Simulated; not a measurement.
**A series of single points on K₂Pt**

System: K₂Pt (3 atoms in the cell).
Method: DFT PBEsol, scalar-relativistic, plane waves, PAW, no spin polarisation.

The 5 runs differ only in the geometry, by a strain of the cell at fixed fractional positions. Against run 3, the strain is εzz = η. The structure derives from a Materials Project entry.

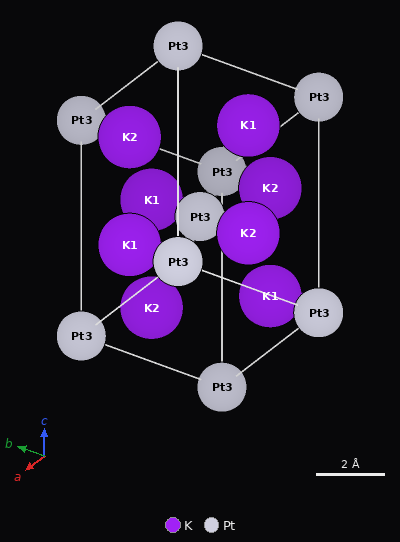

Figure 1. The structure of run 3 (spheres-only view of the cell 2 times as large as that of the calculation, set on its symmetry axes, seen at an oblique angle; atoms are numbered from 1 in the order of the input).

### Input of run 3
```yaml
crystal:
  lattice:
    - [0.0, 3.592389983, 3.78146314]
    - [3.592389983, 0.0, 3.78146314]
    - [3.592389983, 3.592389983, 0.0]
  atoms:
    - { symbol: K, position: [0.75, 0.75, 0.75] }
    - { symbol: K, position: [0.25, 0.25, 0.25] }
    - { symbol: Pt, position: [0.0, 0.0, 0.0] }
basis:
  ecutwfc: 420
kpoints:
  mp_grid: { grid: [6, 6, 6] }
hamiltonian:
  xc: pbesol
scf:
  occupations: { method: gaussian, width: 0.05 }
output:
  forces: true
  stress: true
  eigenvalues: true
```

Run 2 differs from it as follows:
```diff
-    - [0.0, 3.592389983, 3.78146314]
-    - [3.592389983, 0.0, 3.78146314]
+    - [0.0, 3.592389983, 3.6869265615]
+    - [3.592389983, 0.0, 3.6869265615]
```

### Results, with one run withheld

| run | strain parameter η (%) | free energy per atom, from the lowest run given (meV) | pressure (GPa) | gap on the mesh (eV) |
| --- | --- | --- | --- | --- |
| 1 | −5.0000 | 16.81 | 2.61 | 1.63 |
| 2 | −2.5000 | ? | ? | ? |
| 3 | 0.0000 | 0.70 | 1.30 | 1.51 |
| 4 | 2.5000 | 0.00 | 0.75 | 1.45 |
| 5 | 5.0000 | 3.86 | 0.25 | 1.36 |

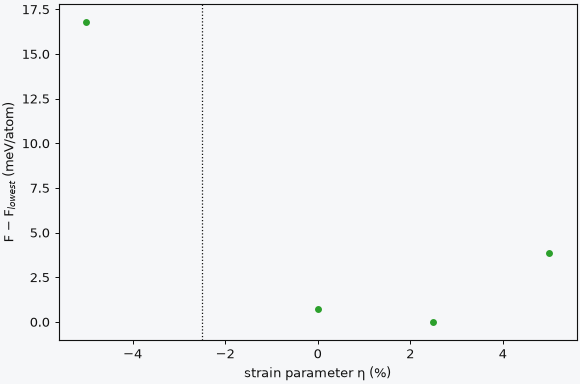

Figure 2. Free energy per atom of the runs given; the dotted line marks run 2.

Fit the runs given and predict run 2.

A quadratic polynomial in the coordinate, fitted to the 4 runs given, misses them by at most 0.07 meV per atom. With x = η − 0.6250, it reads F = 0.098963 − 0.81185 x + 0.38353 x² (meV per atom). At run 2 it gives 6.38 meV per atom, and the run itself gives 6.21. The fit has its minimum at η = 1.6834 %. The gap on the mesh goes, without turning, from 1.63 eV in run 1 to 1.36 eV in run 5; run 2 has 1.57 eV. These are gaps of this functional on this mesh, which can miss the band edges; they aren't the measured gap.

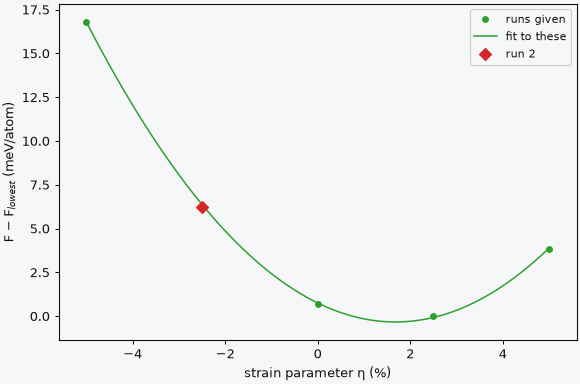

Figure 3. The fit and the withheld run.

### Output, shortened to warnings, some set-up lines, iterations and results (run 2)
```
Basis set: ecut = 420 eV, 1861 PW (Γ), exchange–correlation on 72×72×72 points (8 copies of the dense FFT grid, shifted against one another)
Symmetry: 16 space group operations
k-points: 30 of 216
Initial density: superposition of atomic densities (neutral atoms: chi_scale 0, normalization atom), corrected by the library's trained network
[...]
SCF iter   1: F=—  HF=-15415.370337 eV  |F-HF|=—  |Δ(HF+E_count)|=         —  Δρ=2.78e-3  dr2=8.96e-3  ethr=1.77e-3  ⟨swp⟩=5.4  Hψ=2960  notcnv=0
SCF iter   2: F=—  HF=-15415.371756 eV  |F-HF|=—  |Δ(HF+E_count)|=   1.42e-3  Δρ=2.54e-3  dr2=9.63e-3  ethr=2.49e-5  ⟨swp⟩=2.5  Hψ=1411  notcnv=0
SCF iter   3: F=—  HF=-15415.370297 eV  |F-HF|=—  |Δ(HF+E_count)|=   1.46e-3  Δρ=8.62e-4  dr2=1.02e-3  ethr=2.49e-5  ⟨swp⟩=2.0  Hψ=839  notcnv=0
SCF iter   4: F=—  HF=-15415.370387 eV  |F-HF|=—  |Δ(HF+E_count)|=   9.00e-5  Δρ=2.75e-4  dr2=9.23e-5  ethr=2.84e-6  ⟨swp⟩=2.0  Hψ=840  notcnv=0
SCF iter   5: F=—  HF=-15415.370444 eV  |F-HF|=—  |Δ(HF+E_count)|=   5.67e-5  Δρ=2.98e-5  dr2=1.47e-6  ethr=2.56e-7  ⟨swp⟩=2.0  Hψ=840  notcnv=0
SCF iter   6: F=-15415.370445 eV  HF=-15415.370445 eV  |F-HF|=4.04e-10  |Δ(HF+E_count)|=   1.01e-6  Δρ=3.44e-6  dr2=1.45e-8  ethr=2.78e-10  ⟨swp⟩=4.0  Hψ=3057  notcnv=0
SCF 1 converged in 6 iterations: F = -15415.370445 eV  dr2 = 1.45e-8
SCF converged after 6 iterations
Free energy (F): -15415.370445 eV
Harris-Foulkes:  -15415.370445 eV  (|F-HF|=4.04e-10)
Internal energy: -15415.370445 eV  (E = F + TS)
E sigma→0 (E₀):  -15415.370445 eV
Fermi energy:    6.239907 eV
--- Per-component energies (eV) ---
  E_band       = -564.898644
  E_kinetic    = 1154.158299
  E_local      = -4088.598830  (includes V_loc(G=0)·N_el)
  E_nonlocal   = 233.718071
  E_hartree    = 1560.525964
  E_xc         = -527.712452
  E_vxc        = -630.240484  (∫ρ·V_xc dr)
  E_paw        = -10842.505868  (= ΣΔE_a)
  E_vpaw       = -354.981504  (= ΣTr[D̂ρ^β])
  E_aug_tail   = 0.000184  (compensation charges beyond the density's cutoff)
  E_ewald      = -2905.458566
  E_core_change = 0.502752  (= ΣΔE_core)
  E_smearing   = -0.000000  (= −TS)
  E_closure    = -0.000000  (closes the sum)
  Σ components = -15415.370445   (vs F -15415.370445, Δ=0.00e0)
--- Forces (eV/Å), atoms counted from 1 ---
  atom   1  K      0.00000000    -0.00000000    -0.00000000
  atom   2  K     -0.00000000    -0.00000000     0.00000000
  atom   3  Pt     0.00000000     0.00000000     0.00000000
  max |Σ_I F_I| component: 6.94e-18 eV/Å
--- Stress (GPa, compression-positive) ---
        2.089602      -0.000000       0.000000
       -0.000000       2.089602       0.000000
        0.000000       0.000000       1.577815
  P = ⅓ Tr σ = 1.9190 GPa (19.190 kbar)
```

Notes: Spin–orbit coupling is left out, which matters for Pt.

Time and hardware: 5 timed runs behind this (PBEsol single point; inputs of 3 atoms) took 3.6 to 6.2 s of wall time each (median 6.1 s), on one thread (processor not recorded). The program was a development build.
